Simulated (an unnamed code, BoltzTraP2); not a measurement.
## Strain and the band edges of ScHO2

Aim: how do the band edges of ScHO2 move and split under small strains? The cell was relaxed beforehand at this level; its volume lies 4.7 % under that of the starting entry.

Program: the unnamed code. Level of theory: DFT PBEsol+D3(BJ), scalar-relativistic, plane waves, PAW. Results are calculated unless marked as measured.

**1. Set-up**

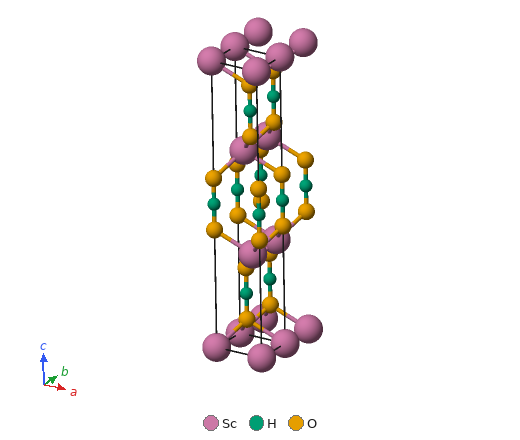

The starting structure, seen slightly off an axis (scandium pink, hydrogen teal, oxygen orange). 1×2×1 cells are drawn. This picture shows the conventional cell, with its axes. Bonds to atoms that aren't drawn are left out. Some periodic images of atoms are drawn too.

**2. Tight relaxation**

The runs that follow take small differences, which need a base closer to rest than an ordinary relaxation gives.

input.yaml reads:

```yaml
crystal:
  lattice:
    - [1.5887565449, 0.9172690189, 4.4682511038]
    - [-1.5887565449, 0.9172690189, 4.4682511038]
    - [0.0, -1.8345380378, 4.4682511038]
  atoms:
    - { symbol: Sc, position: [1.0, 0.0, 0.0] }
    - { symbol: H, position: [0.5, 0.5, 0.5] }
    - { symbol: O, position: [0.5899080795, 0.5899080795, 0.5899080795] }
    - { symbol: O, position: [0.4100919205, 0.4100919205, 0.4100919205] }
kpoints:
  mp_grid: { grid: [9, 9, 9] }
hamiltonian:
  xc: pbesol
  dispersion: d3bj
scf:
  occupations: { method: fixed }
output:
  forces: true
  stress: true
  eigenvalues: true
relax:
  adjacent_minimum: "off"
  f_tol: 0.001
  max_steps: 60
  cell: { stress_tol: 0.01 }
```

Started as:

```bash
$ dft run input.yaml --threads 2 --pin off --max-ram 5120MiB --backend cpu --events-out ev --progress --plain --runs-dir out
```

Numbers of over 12 decimals in the logs are rounded to 6 here.

The program printed:

```text
[...]
cell:  # Å, volume = 39.0700 Å³
    - [1.588757, 0.917269, 4.4682511038]
    - [-1.588757, 0.917269, 4.4682511038]
    - [0.0, -1.834538, 4.4682511038]
  atoms:
    - { symbol: Sc, position: [1.0, 0.0, -5.551115123125783e-17] }
    - { symbol: H, position: [0.500000, 0.500000, 0.500000] }
    - { symbol: O, position: [0.5899080795, 0.5899080795, 0.5899080795] }
    - { symbol: O, position: [0.410092, 0.410092, 0.410092] }
[key lines of the parts left out:]
SCF converged after 6 iterations
Free energy (F): -3254.763345 eV
Fermi energy:    6.357208 eV
P = ⅓ Tr σ = 0.0017 GPa (0.017 kbar)
```

It took 4 s on 2 threads of Arm Neoverse V1, shared host; peak memory 0.35 GiB.

Little changed from the start: no atom moved by 0.005 Å and no cell edge by 0.1 %.

This step gave:

```yaml
free_energy: -3254.7633 eV
pressure: 0.001674 GPa
energy_per_atom: -813.6908 eV
volume_per_atom: 9.767 Å³
vbm_k: 0, 0.1111, -0.1111
cbm_k: 0, 0.4444, 0.4444
gap_on_the_ground_state_mesh: 4.090 eV
direct_gap_on_the_ground_state_mesh: 4.534 eV
```

**3. Curvature at the band edges**

The curvature is taken from levels at small steps around each extremum, in 13 directions and at two step lengths.

input.yaml, the sections that differ from step 2:

```yaml
scf:
  occupations: { method: gaussian, width: 0.01 }
  n_extra_bands: 10
output:
  eigenvalues: true
  eigenstates:
    kpoints:
      - [1.372e-06, 0.50000267, 0.50000267]
      - [0.002024239, 0.497979803, 0.50000267]
      - [0.001169275, 0.501170574, 0.497666864]
      - [0.005690526, 0.505691824, 0.505691824]
      - [0.002257587, 0.499398119, 0.498351006]
      - [0.000605923, 0.497746455, 0.501654335]
      - [0.005454594, 0.502595126, 0.50402551]
      - [-0.002591084, 0.494549448, 0.495979831]
      [... 151 more points cut here ...]
checkpoint:
  read: start.run
  write: ck
  compress: false
  write_wavefunctions: false
  write_every: 100000
# crystal, kpoints, hamiltonian: as in step 2
# relax: removed
```

The program printed:

```text
Warning: checkpoint.read: basis.xc_grid differs: saved 2, current 1 (points along each axis for each point of the dense box; where the key is left out runs that use forces, runs that use the stress, dielectric runs by a finite field, finite-displacement phonons, runs of phonons.displacement_patterns under a GGA or a meta-GGA, phonons by method: dfpt, dielectric runs by the response, runs on support functions, runs on [...]
[...]
--- Band table (eV; the first three rows and the last of 85) ---
  k-point 0: bands = [... 8 lower, 3.9531, 5.7638, 5.7638, 6.1785, 11.1450, 11.3209, 11.3209, 12.6693, ... 6 higher]
  k-point 1: bands = [... 8 lower, 4.0251, 5.2930, 5.6560, 6.2431, 11.1744, 11.3897, 11.5087, 13.0692, ... 6 higher]
  k-point 2: bands = [... 8 lower, 4.1663, 4.4013, 5.4683, 6.2460, 11.0297, 11.6505, 11.9338, 13.9374, ... 6 higher]
  k-point 84: bands = [... 8 lower, 3.7476, 3.9224, 5.9018, 6.1043, 11.2606, 11.5297, 12.2331, 13.1765, ... 6 higher]
[key lines of the parts left out:]
SCF converged after 2 iterations
Free energy (F): -3254.763354 eV
Fermi energy:    8.402153 eV
```

Run time: 3.7 s. Hardware: 2 threads; peak memory 0.34 GiB; 7.2 s of CPU time.

Numbers from this step:

- free energy: -3254.7634 eV
- gap: 4.059 eV
- least direct gap at the extrema: 4.805 eV

Principal masses from central differences at 0.008 and 0.03 1/Å; none where several bands meet, where no mass tensor could be fitted or where the gap at the point is too small for a parabola. Band extrema:

```
      band       point   k1      k2       k3  valleys in the zone  degeneracy  E - E_VBM (eV)  direct gap there (eV)  m1 (m_e)  m2 (m_e)  m3 (m_e)  DOS mass of one valley (m_e)  conductivity mass (m_e)  non-parabolicity (1/eV)
conduction           F    0    -0.5     -0.5                    3           1           4.059                  4.813     0.788      1.54      3.28                          1.59                     1.35                        -
   valence  Γ-S_0 0.36    0  0.1259  -0.1259                    6           1               0                  4.805     0.468      1.94      9.83                          2.07                     1.09                        -
   valence           T  0.5     0.5      0.5                    1           2         -0.1316                   5.12         -         -         -                             -                        -                        -
```

The refined gap is 4.059 eV, 31 meV under the value on the ground-state mesh, which misses an extremum.

**4. Strained cell: uniform, +0.5 %**

Uniform scaling of the cell gives the volume potentials and the stiffness against it.

The cell differs from the one that the last finished run ended in (a 4.830 → 4.854 Å, b 4.830 → 4.854 Å, c 4.830 → 4.854 Å).

input.yaml reads:

```yaml
crystal:
  lattice:
    - [1.5967003276, 0.921855364, 4.4905923593]
    - [-1.5967003276, 0.921855364, 4.4905923593]
    - [0.0, -1.843710728, 4.4905923593]
  atoms:
    - { symbol: Sc, position: [1.0, 0.0, 0.0] }
    - { symbol: H, position: [0.5, 0.5, 0.5] }
    - { symbol: O, position: [0.5899080795, 0.5899080795, 0.5899080795] }
    - { symbol: O, position: [0.4100919205, 0.4100919205, 0.4100919205] }
kpoints:
  mp_grid: { grid: [6, 6, 6] }
hamiltonian:
  xc: pbesol
  dispersion: d3bj
scf:
  occupations: { method: gaussian, width: 0.01 }
  n_extra_bands: 7
output:
  forces: true
  stress: true
  eigenvalues: true
  eigenstates:
    kpoints:
      - [-1.372e-06, 0.5, 0.5]
      - [0.5, -1.372e-06, 0.5]
      - [0.5, 0.5, -1.372e-06]
      - [0.0, -0.125911433, 0.125911433]
      - [-0.125911433, 0.0, 0.125911433]
      - [-0.125911433, 0.125911433, 0.0]
  write_potential: true
  volumetric_format: npy
relax:
  adjacent_minimum: "off"
  f_tol: 0.002
  max_steps: 30
```

The program printed:

```text
[...]
--- Relaxed structure (3 steps of the walk, 3 accepted, 0 SCFs on fresh bases) ---
  F+E_penalty+E_count = -3254.75842892 eV   max|allowed force component| = 2.920e-5 eV/Å
  atoms:
    - { symbol: Sc, position: [1.0, -5.551115123125783e-17, 0.0] }
    - { symbol: H, position: [0.5, 0.5, 0.5] }
    - { symbol: O, position: [0.589980, 0.589980, 0.589980] }
    - { symbol: O, position: [0.410020, 0.410020, 0.410020] }
[key lines of the parts left out:]
SCF converged after 4 iterations
Free energy (F): -3254.758429 eV
Fermi energy:    8.173589 eV
P = ⅓ Tr σ = -2.4991 GPa (-24.991 kbar)
```

Run time: 3 s. Hardware: 2 threads; peak memory 0.32 GiB; 5.7 s of CPU time.

No atom moved by 0.005 Å in the relaxation.

From the run's Fermi level; bands 1 to 12 are filled. Levels at the listed points:

```
     k1       k2      k3  band 10 (eV)  band 11 (eV)  band 12 (eV)  band 13 (eV)  band 14 (eV)  band 15 (eV)
      0      0.5     0.5        -3.741        -3.299        -2.736         2.043         3.831         4.148
    0.5        0     0.5        -3.741        -3.299        -2.736         2.043         3.831         4.148
    0.5      0.5       0        -3.741        -3.299        -2.736         2.043         3.831         4.148
      0  -0.1259  0.1259        -3.717        -3.087        -1.989         2.773         2.973         3.612
-0.1259        0  0.1259        -3.717        -3.087        -1.989         2.773         2.973         3.612
-0.1259   0.1259       0        -3.717        -3.087        -1.989         2.773         2.973         3.612
```

The pressure is -2.50 GPa.

**5. Strained cell: uniform, -0.5 %**

The same strain reversed: the difference of the two runs gives the linear term.

The cell differs from the one that the last finished run ended in (a 4.854 → 4.806 Å, b 4.854 → 4.806 Å, c 4.854 → 4.806 Å).

Edit input.yaml of step 4 so:

```diff
@@ -2,5 +2,5 @@
   lattice:
-    - [1.5967003276, 0.921855364, 4.4905923593]
-    - [-1.5967003276, 0.921855364, 4.4905923593]
-    - [0.0, -1.843710728, 4.4905923593]
+    - [1.5808127622, 0.9126826738, 4.4459098483]
+    - [-1.5808127622, 0.9126826738, 4.4459098483]
+    - [0.0, -1.8253653476, 4.4459098483]
   atoms:
```

The program printed:

```text
[...]
Crystal: 4 atoms, lattice volume = 38.487 Å³
Basis set: ecut = 420 eV, 723 PW (Γ), FFT grids on a1−a2, a2, −a2+a3, exchange–correlation on 48×72×48 points (8 copies of the dense FFT grid, shifted against one another)
Bands: 19, of which v1, the nominal top of the filled ones, is band 12 counted from 1 (11 counted from 0)
Symmetry: 12 space group operations
[...]
--- Relaxed structure (3 steps of the walk, 3 accepted, 0 SCFs on fresh bases) ---
  F+E_penalty+E_count = -3254.75829851 eV   max|allowed force component| = 3.898e-5 eV/Å
  atoms:
    - { symbol: Sc, position: [1.0, 5.551115123125783e-17, 0.0] }
    - { symbol: H, position: [0.5, 0.5, 0.5] }
    - { symbol: O, position: [0.589834, 0.589834, 0.589834] }
    - { symbol: O, position: [0.410166, 0.410166, 0.410166] }
[key lines of the parts left out:]
SCF converged after 4 iterations
Free energy (F): -3254.758299 eV
Fermi energy:    8.561916 eV
P = ⅓ Tr σ = 2.6756 GPa (26.756 kbar)
```

Wall time 3 s (2 threads); peak memory 0.32 GiB; 5.5 s of CPU time.

Hardly anything moved in the relaxation; the energy changed by under 0.2 meV an atom.

From the run's Fermi level; bands 1 to 12 are filled. Levels at the listed points:

```
     k1       k2      k3  band 10 (eV)  band 11 (eV)  band 12 (eV)  band 13 (eV)  band 14 (eV)  band 15 (eV)
      0      0.5     0.5        -3.843         -3.36        -2.776         2.069         3.959         4.286
    0.5        0     0.5        -3.843         -3.36        -2.776         2.069         3.959         4.286
    0.5      0.5       0        -3.843         -3.36        -2.776         2.069         3.959         4.286
      0  -0.1259  0.1259        -3.799        -3.164        -2.014         2.832         3.047         3.723
-0.1259        0  0.1259        -3.799        -3.164        -2.014         2.832         3.047         3.723
-0.1259   0.1259       0        -3.799        -3.164        -2.014         2.832         3.047         3.723
```

The pressure is 2.68 GPa.

**6. Strained cell: along x, +0.5 %**

A stretch along x gives the potentials and stresses for that axis.

Edit input.yaml of step 5 so:

```diff
@@ -2,5 +2,5 @@
   lattice:
-    - [1.5808127622, 0.9126826738, 4.4459098483]
-    - [-1.5808127622, 0.9126826738, 4.4459098483]
-    - [0.0, -1.8253653476, 4.4459098483]
+    - [1.5967003276, 0.9172690189, 4.4682511038]
+    - [-1.5967003276, 0.9172690189, 4.4682511038]
+    - [0.0, -1.8345380378, 4.4682511038]
   atoms:
```

The program printed:

```text
[...]
Crystal: 4 atoms, lattice volume = 39.265 Å³
Basis set: ecut = 420 eV, 757 PW (Γ), FFT grids on a1−a2, a2, −a2+a3, exchange–correlation on 48×72×48 points (8 copies of the dense FFT grid, shifted against one another)
Bands: 19, of which v1, the nominal top of the filled ones, is band 12 counted from 1 (11 counted from 0)
Symmetry: 4 space group operations
[...]
--- Relaxed structure (4 steps of the walk, 4 accepted, 0 SCFs on fresh bases) ---
  F+E_penalty+E_count = -3254.76227035 eV   max|allowed force component| = 1.321e-3 eV/Å
  atoms:
    - { symbol: Sc, position: [1.0, 1.1102230246251565e-16, -5.551115123125783e-17] }
    - { symbol: H, position: [0.500000, 0.500000, 0.500000] }
    - { symbol: O, position: [0.589753, 0.589753, 0.590523] }
    - { symbol: O, position: [0.410247, 0.410247, 0.409477] }
[key lines of the parts left out:]
SCF converged after 2 iterations
Free energy (F): -3254.762270 eV
Fermi energy:    8.311970 eV
P = ⅓ Tr σ = -0.7769 GPa (-7.769 kbar)
```

Wall time 6.2 s (2 threads); peak memory 0.35 GiB.

No atom moved by 0.005 Å in the relaxation.

From the run's Fermi level; bands 1 to 12 are filled. Levels at the listed points:

```
     k1       k2      k3  band 10 (eV)  band 11 (eV)  band 12 (eV)  band 13 (eV)  band 14 (eV)  band 15 (eV)
      0      0.5     0.5        -3.775        -3.326        -2.756         2.051         3.852         4.178
    0.5        0     0.5        -3.775        -3.326        -2.756         2.051         3.852         4.178
    0.5      0.5       0        -3.795        -3.349        -2.741         2.057         3.857         4.186
      0  -0.1259  0.1259        -3.759        -3.126        -1.998         2.784         2.992         3.638
-0.1259        0  0.1259        -3.759        -3.126        -1.998         2.784         2.992         3.638
-0.1259   0.1259       0         -3.75        -3.115        -1.999         2.786         2.993         3.636
```

**7. Strained cell: along x, -0.5 %**

The opposite sign, so that central differences cancel the even orders.

Edit input.yaml of step 6 so:

```diff
@@ -2,4 +2,4 @@
   lattice:
-    - [1.5967003276, 0.9172690189, 4.4682511038]
-    - [-1.5967003276, 0.9172690189, 4.4682511038]
+    - [1.5808127622, 0.9172690189, 4.4682511038]
+    - [-1.5808127622, 0.9172690189, 4.4682511038]
     - [0.0, -1.8345380378, 4.4682511038]
```

The program printed:

```text
[...]
Crystal: 4 atoms, lattice volume = 38.875 Å³
Basis set: ecut = 420 eV, 741 PW (Γ), FFT grids on a1−a2, a2, −a2+a3, exchange–correlation on 48×72×48 points (8 copies of the dense FFT grid, shifted against one another)
Bands: 19, of which v1, the nominal top of the filled ones, is band 12 counted from 1 (11 counted from 0)
Symmetry: 4 space group operations
[...]
--- Relaxed structure (4 steps of the walk, 4 accepted, 0 SCFs on fresh bases) ---
  F+E_penalty+E_count = -3254.76217272 eV   max|allowed force component| = 1.471e-3 eV/Å
  atoms:
    - { symbol: Sc, position: [1.0, 1.1102230246251565e-16, -5.551115123125783e-17] }
    - { symbol: H, position: [0.500000, 0.500000, 0.500000] }
    - { symbol: O, position: [0.590079, 0.590079, 0.589253] }
    - { symbol: O, position: [0.409921, 0.409921, 0.410747] }
[key lines of the parts left out:]
SCF converged after 2 iterations
Free energy (F): -3254.762173 eV
Fermi energy:    8.417334 eV
P = ⅓ Tr σ = 0.8003 GPa (8.003 kbar)
```

The job ended after 6 s (2 threads; peak memory 0.35 GiB; 12 s of CPU time).

Hardly anything moved in the relaxation; the energy changed by under 0.2 meV an atom.

From the run's Fermi level; bands 1 to 12 are filled. Levels at the listed points:

```
     k1       k2      k3  band 10 (eV)  band 11 (eV)  band 12 (eV)  band 13 (eV)  band 14 (eV)  band 15 (eV)
      0      0.5     0.5        -3.806        -3.329        -2.754         2.064         3.938         4.262
    0.5        0     0.5        -3.806        -3.329        -2.754         2.064         3.938         4.262
    0.5      0.5       0        -3.784        -3.306        -2.769         2.058         3.935         4.252
      0  -0.1259  0.1259        -3.753         -3.12        -2.003         2.824         3.031           3.7
-0.1259        0  0.1259        -3.753         -3.12        -2.003         2.824         3.031           3.7
-0.1259   0.1259       0        -3.762        -3.132        -2.001         2.823          3.03         3.701
```

**8. Strained cell: along z, +0.5 %**

A stretch along z gives the potentials and stresses for that axis.

Edit input.yaml of step 7 so:

```diff
@@ -2,5 +2,5 @@
   lattice:
-    - [1.5808127622, 0.9172690189, 4.4682511038]
-    - [-1.5808127622, 0.9172690189, 4.4682511038]
-    - [0.0, -1.8345380378, 4.4682511038]
+    - [1.5887565449, 0.9172690189, 4.4905923593]
+    - [-1.5887565449, 0.9172690189, 4.4905923593]
+    - [0.0, -1.8345380378, 4.4905923593]
   atoms:
```

The program printed:

```text
[...]
Crystal: 4 atoms, lattice volume = 39.265 Å³
Basis set: ecut = 420 eV, 753 PW (Γ), FFT grids on a1−a2, a2, −a2+a3, exchange–correlation on 48×72×48 points (8 copies of the dense FFT grid, shifted against one another)
Bands: 19, of which v1, the nominal top of the filled ones, is band 12 counted from 1 (11 counted from 0)
Symmetry: 12 space group operations
[...]
--- Relaxed structure (4 steps of the walk, 4 accepted, 0 SCFs on fresh bases) ---
  F+E_penalty+E_count = -3254.76200138 eV   max|allowed force component| = 3.194e-5 eV/Å
  atoms:
    - { symbol: Sc, position: [1.0, 5.551115123125783e-17, 0.0] }
    - { symbol: H, position: [0.500000, 0.500000, 0.500000] }
    - { symbol: O, position: [0.589782, 0.589782, 0.589782] }
    - { symbol: O, position: [0.410218, 0.410218, 0.410218] }
[key lines of the parts left out:]
SCF converged after 2 iterations
Free energy (F): -3254.762001 eV
Fermi energy:    8.278999 eV
P = ⅓ Tr σ = -0.9912 GPa (-9.912 kbar)
```

The job ended after 3.5 s (2 threads; peak memory 0.32 GiB; 6.5 s of CPU time).

From the run's Fermi level; bands 1 to 12 are filled. Levels at the listed points:

```
     k1       k2      k3  band 10 (eV)  band 11 (eV)  band 12 (eV)  band 13 (eV)  band 14 (eV)  band 15 (eV)
      0      0.5     0.5        -3.759        -3.288        -2.746         2.051         3.913         4.224
    0.5        0     0.5        -3.759        -3.288        -2.746         2.051         3.913         4.224
    0.5      0.5       0        -3.759        -3.288        -2.746         2.051         3.913         4.224
      0  -0.1259  0.1259        -3.719         -3.09        -1.994         2.811          3.01         3.674
-0.1259        0  0.1259        -3.719         -3.09        -1.994         2.811          3.01         3.674
-0.1259   0.1259       0        -3.719         -3.09        -1.994         2.811          3.01         3.674
```

(Continued in part 2 of 2.)

[Launcher and loader lines and one remark on files are left out of these logs.]

[Logs are printed without paths, hosts, clocks, repeated set-up lines and the standing remarks that a program may print on its own settings, such as how far it seeks lower states.]

[Hosts, paths, dates, database ids (printed as entryN), source tags and the programs' standing remarks are cut or masked in the printed files.]
